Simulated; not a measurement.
## Magnetic state of ZnNi from several starts

Aim: find out whether ZnNi carries moments, and which collinear order costs least.

Method: r²SCAN; plane-wave spin-polarised DFT, collinear, default PAW files, self-consistent single point.

The database entry behind the starting cell is an old determination (1936), so it need not match the best structure at ambient conditions.

## (1) Set-up

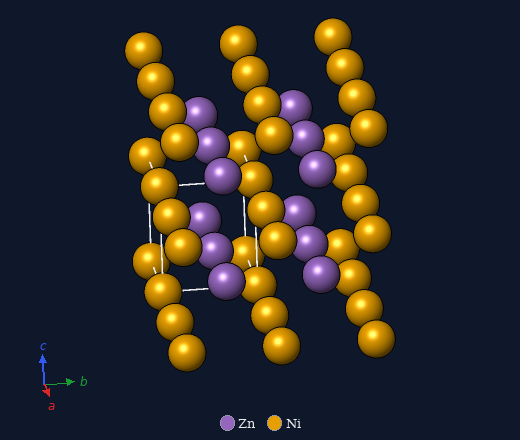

The cell as given, slightly off an axis (zinc purple, nickel orange). 3×2×2 cells are drawn. Some periodic images of atoms are drawn too.

## (2) Order 1, typed as ferro +

The density is converged from the given moments; the state reached depends on that start.

All moments start parallel, the simplest order.

input.yaml

```yaml
crystal:
  lattice:
    - [2.7541809127, 0.0, 0.0]
    - [0.0, 2.7541809127, 0.0]
    - [0.0, 0.0, 3.214]
  atoms:
    - { symbol: Zn, position: [0.5, 0.5, 0.5] }
    - { symbol: Ni, position: [0.0, 0.0, 0.0], spin: 1.0 }
magnetization:
  spin_polarized: true
kpoints:
  mp_grid: { grid: [14, 14, 12] }
hamiltonian:
  xc: r2scan
scf:
  occupations: { method: fermi_dirac, width: 0.05 }
  lower_state_search: "off"
checkpoint:
  write: ground.run
  compress: false
  write_wavefunctions: false
  write_every: 100000
```

The run is started by

```console
$ dft run input.yaml --threads 2 --pin off --max-ram 5120MiB --backend cpu --events-out ev --progress --plain --runs-dir out
```

Numbers of over 12 decimals in the logs are rounded to 6 here.

The log of the run:

```text
Engine: dft, aarch64-unknown-linux-gnu
Pseudopotentials: kind: paw
Pseudopotential: Zn, paw, valence charge 12, recommended cutoff 500 eV (meta_gga), Zn.paw
Pseudopotential: Ni, paw, valence charge 18, recommended cutoff 500 eV (meta_gga), Ni.paw
Functional definition: r2SCAN
  parameter k0 = 0.174
  parameter k1 = 0.065
  parameter a1 = 4.9479
  exchange = r2scan_x(k0 = k0, k1 = k1, a1 = a1)
  correlation = r2scan_c
Crystal: 2 atoms, lattice volume = 24.380 Å³
Basis set: ecut = 500 eV, 611 PW (Γ), exchange–correlation on 96×96×96 points (64 copies of the dense FFT grid, shifted against one another)
Bands: 20, of which v1, the nominal top of the filled ones, is band 15 counted from 1 (14 counted from 0)
Symmetry: 16 space group operations
Space group: P4/mmm (ITA 123), of the structure as read, at distance tolerance 2.9e-5 Å
Magnetic group: BNS 123.339 (UNI 999), of the structure as read, at distance tolerance 2.9e-5 Å
k-points: 252 of 2352
Non-local potential: Zn, projectors of the file, l = 0: 2, l = 1: 2, l = 2: 3, l = 3: 1
Non-local potential: Ni, projectors of the file, l = 0: 3, l = 1: 2, l = 2: 3, l = 3: 1
PAW form: soft (Blöchl's): semilocal exchange-correlation on the pseudo side does not see the compensation charge
PAW frozen core: Zn, regenerated for the run's functional (the file was generated under x = pbe(κ = 0.804, μ = 0.219515), c = pbe(β = 0.066725))
PAW frozen core: Ni, regenerated for the run's functional (the file was generated under x = pbe(κ = 0.804, μ = 0.219515), c = pbe(β = 0.066725))
PAW one-centre angular grid: Zn, 590 points (default); XC on 261 of its mesh's 2673 points in the sphere
PAW one-centre angular grid: Ni, 590 points (default); XC on 160 Gauss nodes
Initial density: superposition of atomic densities (chi_scale 0.1, normalization cell)
Starting moments: Σ|m| = 1 μB on 1 of 2 sites
Initial wavefunctions: pseudopotential atomic-orbital guess
Functional: x = r2scan, c = r2scan; τ floored in thin density (d = 2e-4 eV/Å³)
SCF iter   1: F=-9163.630707 eV  HF=-9172.624917 eV  |F-HF|=8.99e0  |Δ(HF+E_count)|=         —  Δρ=1.75e-1 (↑5.68e-2 ↓1.75e-1)  dr2=1.03e1  dr2_τ=3.00e-2  dr2_m=1.02e0  M=0.170 μB ∫|m|=0.261 μB  β_m=0.30  ethr=3.10e-3  ⟨swp⟩=5.3  Hψ=46453  notcnv=0
preconditioner: auto → none  [metal: Δε(μ)=0.006 eV  Ē_g=12.865 eV  σ=0.050 eV  W_gap=0.03  n_scr=6 (ndim 8)  ℏωp=35.3 eV  f_vac=0.000  D(μ)=0.83/eV (n_scr^D=6)  sad-step TF]
SCF iter   2: F=-9171.181061 eV  HF=-9171.616899 eV  |F-HF|=4.36e-1  |Δ(HF+E_count)|=    1.01e0  Δρ=5.14e-2 (↑5.14e-2 ↓3.66e-2)  dr2=4.04e-1  dr2_τ=7.45e-3  dr2_m=3.45e-1  M=0.241 μB ∫|m|=0.349 μB  β_m=0.30  ethr=3.10e-3  ⟨swp⟩=3.1  Hψ=28138  notcnv=0  defer=284  κ⁻¹=1.0e0(r=1)
SCF iter   3: F=-9171.234554 eV  HF=-9171.439989 eV  |F-HF|=2.05e-1  |Δ(HF+E_count)|=   1.77e-1  Δρ=4.56e-2 (↑2.55e-2 ↓4.56e-2)  dr2=3.24e-1  dr2_τ=1.49e-3  dr2_m=2.52e-1  M=0.185 μB ∫|m|=0.293 μB  β_m=0.30  ethr=1.35e-3  ⟨swp⟩=2.8  Hψ=21895  notcnv=0  defer=254  κ⁻¹=1.3e-2(r=2)
SCF iter   4: F=-9171.399563 eV  HF=-9171.371158 eV  |F-HF|=2.84e-2  |Δ(HF+E_count)|=   6.88e-2  Δρ=3.11e-2 (↑3.11e-2 ↓2.27e-2)  dr2=2.01e-2  dr2_τ=7.13e-4  dr2_m=1.54e-1  M=0.160 μB ∫|m|=0.271 μB  β_m=0.30  ethr=1.08e-3  ⟨swp⟩=3.0  Hψ=19384  notcnv=0  defer=256  κ⁻¹=3.0e-3(r=3)
SCF iter   5: F=-9171.416474 eV  HF=-9171.392675 eV  |F-HF|=2.38e-2  |Δ(HF+E_count)|=   2.15e-2  Δρ=2.62e-2 (↑2.62e-2 ↓1.84e-2)  dr2=1.41e-2  dr2_τ=5.69e-4  dr2_m=1.09e-1  M=0.130 μB ∫|m|=0.238 μB  β_m=0.30  ethr=6.71e-5  ⟨swp⟩=2.9  Hψ=25673  notcnv=0  defer=248  κ⁻¹=3.4e-5(r=4)
SCF iter   6: F=-9171.425042 eV  HF=-9171.414145 eV  |F-HF|=1.09e-2  |Δ(HF+E_count)|=   2.15e-2  Δρ=2.00e-2 (↑2.00e-2 ↓1.78e-2)  dr2=2.42e-3  dr2_τ=3.60e-4  dr2_m=7.93e-2  M=0.104 μB ∫|m|=0.205 μB  β_m=0.30  ethr=4.70e-5  ⟨swp⟩=3.0  Hψ=21116  notcnv=0  defer=245  κ⁻¹=1.1e-6(r=5)
SCF iter   7: F=-9171.428793 eV  HF=-9171.420278 eV  |F-HF|=8.52e-3  |Δ(HF+E_count)|=   6.13e-3  Δρ=1.64e-2 (↑1.59e-2 ↓1.64e-2)  dr2=1.76e-4  dr2_τ=2.49e-4  dr2_m=5.81e-2  M=0.083 μB ∫|m|=0.177 μB  β_m=0.45  ethr=8.07e-6  ⟨swp⟩=2.1  Hψ=19200  notcnv=0  defer=245
Mixer restart at iter 7: flushing history
spin-set hold released at iteration 7 (site moments contracting): the magnetisation degrees of freedom join the quasi-Newton model from the next iteration; the mixer history was flushed
SCF iter   8: F=-9171.431056 eV  HF=-9171.424643 eV  |F-HF|=6.41e-3  |Δ(HF+E_count)|=   4.37e-3  Δρ=1.12e-2 (↑1.12e-2 ↓1.12e-2)  dr2=1.34e-5  dr2_τ=1.24e-4  dr2_m=2.80e-2  M=0.066 μB ∫|m|=0.154 μB  β_m=0.30  ethr=5.86e-7  ⟨swp⟩=2.3  Hψ=19939  notcnv=0  defer=245  κ⁻¹=1.0e0(r=1)
SCF iter   9: F=-9171.434247 eV  HF=-9171.426780 eV  |F-HF|=7.47e-3  |Δ(HF+E_count)|=   2.14e-3  Δρ=2.40e-3 (↑4.16e-4 ↓2.40e-3)  dr2=8.02e-4  dr2_τ=1.63e-6  dr2_m=3.94e-4  M=0.027 μB ∫|m|=0.091 μB  β_m=0.30  ethr=4.46e-8  ⟨swp⟩=3.3  Hψ=27546  notcnv=0  defer=245  κ⁻¹=1.6e-2(r=2)
[...]
SCF iter  17: F=-9171.436796 eV  HF=-9171.436796 eV  |F-HF|=1.51e-7  |Δ(HF+E_count)|=   5.40e-6  Δρ=3.94e-6 (↑1.41e-6 ↓3.94e-6)  dr2=1.36e-9  dr2_τ=1.28e-11  dr2_m=1.34e-9  M=0.000 μB ∫|m|=0.000 μB  β_m=0.35  ethr=1.27e-10  ⟨swp⟩=4.0  Hψ=34615  notcnv=0  κ⁻¹=1.6e-7(r=8)
iter 18 did not close the SCF: its close was put off for a magnetic moment that had not settled (scf_convergence_deferred on its scf_iter line)
SCF iter  18: F=-9171.436796 eV  HF=-9171.436796 eV  |F-HF|=8.17e-8  |Δ(HF+E_count)|=   8.99e-8  Δρ=2.79e-6 (↑1.23e-6 ↓2.79e-6)  dr2=5.23e-10  dr2_τ=6.81e-12  dr2_m=7.87e-10  M=0.000 μB ∫|m|=0.000 μB  β_m=1.20  ethr=4.52e-12  ⟨swp⟩=2.0  Hψ=34756  notcnv=0  κ⁻¹=1.7e-7(r=8)
iter 19 did not close the SCF: its close was put off for a magnetic moment that had not settled (scf_convergence_deferred on its scf_iter line)
SCF iter  19: F=-9171.436796 eV  HF=-9171.436796 eV  |F-HF|=2.47e-8  |Δ(HF+E_count)|=   7.05e-8  Δρ=1.31e-6 (↑3.80e-7 ↓1.31e-6)  dr2=3.01e-10  dr2_τ=1.39e-12  dr2_m=8.27e-11  M=0.000 μB ∫|m|=0.000 μB  β_m=0.52  ethr=1.74e-12  ⟨swp⟩=2.0  Hψ=38858  notcnv=0  κ⁻¹=1.9e-7(r=8)
iter 20 did not close the SCF: its close was put off for a magnetic moment that had not settled (scf_convergence_deferred on its scf_iter line)
SCF iter  20: F=-9171.436796 eV  HF=-9171.436796 eV  |F-HF|=9.33e-9  |Δ(HF+E_count)|=   1.94e-8  Δρ=5.61e-7 (↑3.54e-7 ↓5.61e-7)  dr2=2.38e-11  dr2_τ=2.33e-13  dr2_m=3.94e-11  M=0.000 μB ∫|m|=0.000 μB  β_m=1.20  ethr=1.00e-12  ⟨swp⟩=1.9  Hψ=34797  notcnv=0  κ⁻¹=3.5e-8(r=8)
iter 21 did not close the SCF: its close was put off for a magnetic moment that had not settled (scf_convergence_deferred on its scf_iter line)
SCF iter  21: F=-9171.436796 eV  HF=-9171.436796 eV  |F-HF|=4.09e-9  |Δ(HF+E_count)|=   6.37e-9  Δρ=6.43e-7 (↑2.16e-7 ↓6.43e-7)  dr2=3.36e-11  dr2_τ=2.06e-13  dr2_m=3.74e-11  M=0.000 μB ∫|m|=0.000 μB  β_m=0.30  ethr=1.00e-12  ⟨swp⟩=2.0  Hψ=33407  notcnv=0  κ⁻¹=1.5e-7(r=8)
SCF iter  22: F=-9171.436796 eV  HF=-9171.436796 eV  |F-HF|=6.69e-10  |Δ(HF+E_count)|=   4.41e-9  Δρ=1.71e-7 (↑1.71e-7 ↓1.39e-7)  dr2=5.57e-13  dr2_τ=3.26e-14  dr2_m=5.09e-12  M=-0.000 μB ∫|m|=0.000 μB  ethr=1.00e-12  ⟨swp⟩=2.0  Hψ=34232  notcnv=0
WARN: the starting moments were not kept: the SCF closed with an absolute magnetisation of 9.6e-6 μB, where they sum to 1 μB in size (1 site). That is at most 0.1 of that sum. Measured as dr2_m measures the in/out step, that magnetisation stands 9.9e-11 eV from none, at or under the dr2_threshold of 1.0e-7 eV: it is no larger than a step whose dr2_m would equal this threshold. The system may hold no moment; this SCF  [...]
SCF 1 converged in 22 iterations: F = -9171.436796 eV  dr2 = 5.57e-13
  greatest PAW one-centre occupation: 1.001 electrons in one spin orbital (limit 2), on the Ni atom at site 1 (counted from 0), in its partial waves of l = 1
this state was not tested for a lower state beside it, because the mixer in use, unlike msr1, does not test its closes by its own steps (another_mixer; see scf.mixing.algorithm and scf.lower_state_search)
SCF converged after 22 iterations
Magnetization: -0.0000 μB (15.0000 up, 15.0000 down)
Absolute magnetization: 0.0000 μB (∫|ρ↑−ρ↓|, with the PAW one-centre terms)
Spin contamination: 0.0000 ħ² per cell (⟨S²⟩ above its minimum at these occupations)
Per-site moments (μB) at R_I (Å): [(-6.059202391790068e-7, 1.041528), (3.2571777133818262e-6, 1.041528)]
Free energy (F): -9171.436796 eV
Harris-Foulkes:  -9171.436796 eV  (|F-HF|=6.69e-10)
Internal energy: -9171.431559 eV  (E = F + TS)
E sigma→0 (E₀):  -9171.434177 eV
Entropy (-TS):   -0.005237 eV (-2.619 meV/atom)
Fermi energy:    14.618878 eV
--- Per-component energies (eV) ---
  E_band       = -269.099633
  E_kinetic    = 415.069804
  E_local      = -5174.115920  (includes V_loc(G=0)·N_el)
  E_nonlocal   = 1259.121621
  E_hartree    = 2182.151096
  E_xc         = -203.264183
  E_vxc        = -171.506589  (∫ρ·V_xc dr)
  E_paw        = -3495.303163  (= ΣΔE_a)
  E_vpaw       = -973.789634  (= ΣTr[D̂ρ^β])
  E_aug_tail   = 0.000236  (compensation charges beyond the density's cutoff)
  E_vtau       = 11.818704  (kinetic-family band-sum trace: ∫τ·v_τ [+ j·A + Jᵃ·Aᵃ] dr)
  E_ewald      = -4154.608361
  E_core_change = -0.482687  (= ΣΔE_core)
  E_smearing   = -0.005237  (= −TS)
  E_closure    = 0.000000  (closes the sum)
  Σ components = -9171.436796   (vs F -9171.436796, Δ=0.00e0)
```

Elapsed: 36 s, on 2 threads of Arm Neoverse V2, shared host; peak memory 0.53 GiB.

The site moment vanishes on all atoms.

The run ends non-magnetic by the rule used here (no moment over 0.15 μB; the largest is 0.000).

## (3) Run 2 (antiferro q=(1/2,1/2,1/2) +−)

Wavevectors q are in fractions of the reciprocal vectors of the first cell as typed.

Now an order with opposed moments, at the same cutoff and smearing.

The cell is doubled to 4 atoms to hold this order.

input.yaml, the sections that differ from step 2:

```yaml
crystal:
  lattice:
    - [5.5083618254, 0.0, 0.0]
    - [2.7541809127, 2.7541809127, 0.0]
    - [2.7541809127, 0.0, 3.214]
  atoms:
    - { symbol: Zn, position: [0.75, 0.5, 0.5] }
    - { symbol: Zn, position: [0.25, 0.5, 0.5] }
    - { symbol: Ni, position: [0.0, 0.0, 0.0], spin: 1.0 }
    - { symbol: Ni, position: [0.5, 0.0, 0.0], spin: -1.0 }
kpoints:
  mp_grid: { grid: [13, 13, 13] }
# magnetization, hamiltonian, scf, checkpoint: as in step 2
```

The log of the run:

```text
[...]
Crystal: 4 atoms, lattice volume = 48.760 Å³
Basis set: ecut = 500 eV, 1251 PW (Γ), exchange–correlation on 180×120×128 points (64 copies of the dense FFT grid, shifted against one another)
Bands: 38, of which v1, the nominal top of the filled ones, is band 30 counted from 1 (29 counted from 0)
[... 1 set-up line left out ...]
[...]
k-points: 196 of 2197
[...]
Starting moments: Σ|m| = 2 μB on 2 of 4 sites
Starting magnetic order: antiferromagnet; a translation exchanges its spin sublattices: spin-degenerate at every k-point
[...]
the translation (0.5, 0, 0) carries every atom to within crystal.symmetry.tolerance of an atom of its element with the starting moment reversed, but both spin channels are solved: the dense FFT box has an odd point count along it
SCF iter   1: F=-18327.090770 eV  HF=-18345.262628 eV  |F-HF|=1.82e1  |Δ(HF+E_count)|=         —  Δρ=1.31e-1 (↑1.31e-1 ↓1.31e-1)  dr2=2.08e1  dr2_τ=6.02e-2  dr2_m=2.03e0  M=-0.000 μB ∫|m|=0.461 μB  β_m=0.30  ethr=3.10e-3  ⟨swp⟩=5.5  Hψ=58708  notcnv=0  defer=23
[...]
spin=Collinear: Kerker preconditioning applied to the charge; magnetization (m = ρ↑ − ρ↓) channel mixes plain (no charge-response kernel on spin).
SCF iter   2: F=-18342.370201 eV  HF=-18343.267577 eV  |F-HF|=8.97e-1  |Δ(HF+E_count)|=    2.00e0  Δρ=4.30e-2 (↑4.30e-2 ↓4.30e-2)  dr2=7.85e-1  dr2_τ=1.49e-2  dr2_m=6.13e-1  M=0.000 μB ∫|m|=0.659 μB  β_m=0.30  ethr=3.10e-3  ⟨swp⟩=3.4  Hψ=36092  notcnv=0  defer=824  κ⁻¹=1.0e0(r=1)
[...]
SCF iter  21: F=-18342.875115 eV  HF=-18342.875115 eV  |F-HF|=3.69e-9  |Δ(HF+E_count)|=  9.31e-10  Δρ=2.16e-6 (↑2.16e-6 ↓2.15e-6)  dr2=5.66e-9  dr2_τ=6.68e-12  dr2_m=1.13e-11  M=-0.000 μB ∫|m|=0.000 μB  ethr=9.59e-11  ⟨swp⟩=1.9  Hψ=34801  notcnv=0
[...]
SCF 1 converged in 21 iterations: F = -18342.875115 eV  dr2 = 5.66e-9
[...]
SCF converged after 21 iterations
Magnetization: -0.0000 μB (30.0000 up, 30.0000 down)
Absolute magnetization: 0.0000 μB (∫|ρ↑−ρ↓|, with the PAW one-centre terms)
[...]
Per-site moments (μB) at R_I (Å): [(1.3174037383227083e-8, 1.041528), (1.3174037414577425e-8, 1.041528), (-2.115737716162218e-6, 1.041528), (1.8878546473133987e-6, 1.041528)]
Free energy (F): -18342.875115 eV
[...]
Internal energy: -18342.865487 eV  (E = F + TS)
E sigma→0 (E₀):  -18342.870301 eV
Entropy (-TS):   -0.009628 eV (-2.407 meV/atom)
Fermi energy:    14.626456 eV
[...]
```

It took 77 s on 2 threads; peak memory 0.99 GiB.

The site moment vanishes on all atoms.

The run ends non-magnetic by the rule used here (no moment over 0.15 μB; the largest is 0.000), 0.381 meV an atom below the first run in free energy.

## (4) What came out

```yaml
lowest_state_found: non-magnetic
starts_that_kept_a_moment: 0 of 2
```

What this shows: None of the 2 starts keeps a moment, so these runs find no magnetism at this level; orders in larger cells may still exist. The runs' energies spread over 0.38 meV an atom.

To bear in mind: The k meshes of the cells are not all equivalent, which blurs small differences. Only free energies at a smearing of 0.05 eV are compared; with states at the Fermi level the differences shift at zero width. Only the starts of this study were tried; further patterns, canted and longer-period orders are not in the ranking. The cell is a database entry; whether it is the phase that this substance takes at low temperature was not checked, so the results belong to this structure alone. The program's own search for lower states was off in the run that this rests on.

[Logs and program files are shortened in this print: banners, set-up blocks, solver, clock and traceback lines can be left out without a mark of their own.]

[Logs are printed without paths, hosts, clocks, repeated set-up lines and the standing remarks that a program may print on its own settings, such as how far it seeks lower states.]

[Hosts, paths, dates, database ids (printed as entryN), source tags and the programs' standing remarks are cut or masked in the printed files.]

[Where a cell is said to come from a database of computed structures, the database is the Materials Project.]
